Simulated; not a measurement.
# FeS₂: valence photoemission at four photon energies

FeS₂, cubic, space group Pa3̄ (No. 205), with a = 5.418 Å. Computed with PBE (a plane-wave cutoff of 420 eV and 4 × 4 × 4 k-points); the density of states was taken on 8 × 8 × 8 k-points. Each shell's density of states is weighted with its atomic cross section and its angular factor (linearly polarised light, analyser at 0°) and broadened (Gaussian of 0.6 eV, Lorentzian of 0.1 eV).

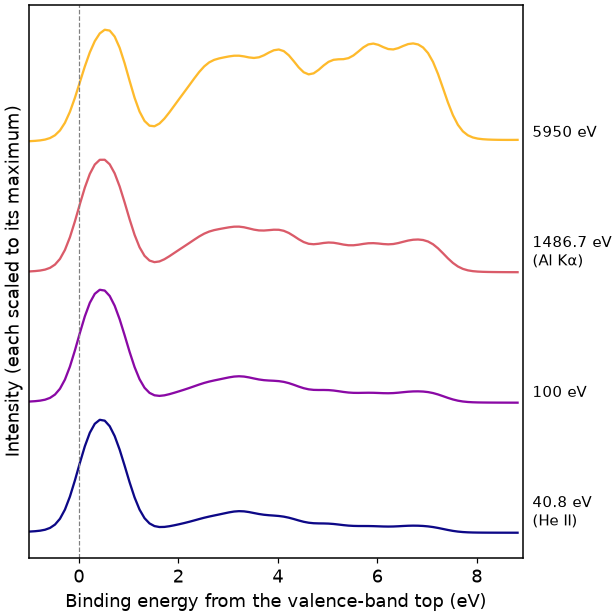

Shares of the plotted intensity:

| photon energy | Fe 3d (%) | S 3p (%) | S 3s (%) | Fe 4s (%) |
| --- | --- | --- | --- | --- |
| 40.8 eV (He II) | 89 | 9 | 2 | 0 |
| 100 eV | 78 | 20 | 1 | 0 |
| 1486.7 eV (Al Kα) | 47 | 40 | 10 | 3 |
| 5950 eV | 16 | 31 | 37 | 14 |

The strongest peak in the plot stays near 0.5 eV at every photon energy. S 3s gives 2 % of the plotted intensity at 40.8 eV and 37 % at 5950 eV. Another strong line lies outside the plot: S 3s at 12.1 eV (with 1486.7 and 5950 eV photons).

Kohn–Sham levels stand in for ionisation energies here, which is an approximation.

The run (SCF, bands and DOS, PBE, spin-polarised, FeS2, 12 atoms, k-mesh 4×4×4, cutoff 420 eV, dense mesh 8×8×8) took 25 s on 4 threads of Intel Xeon Platinum 8581C at 2.30GHz (Emerald Rapids), shared host.
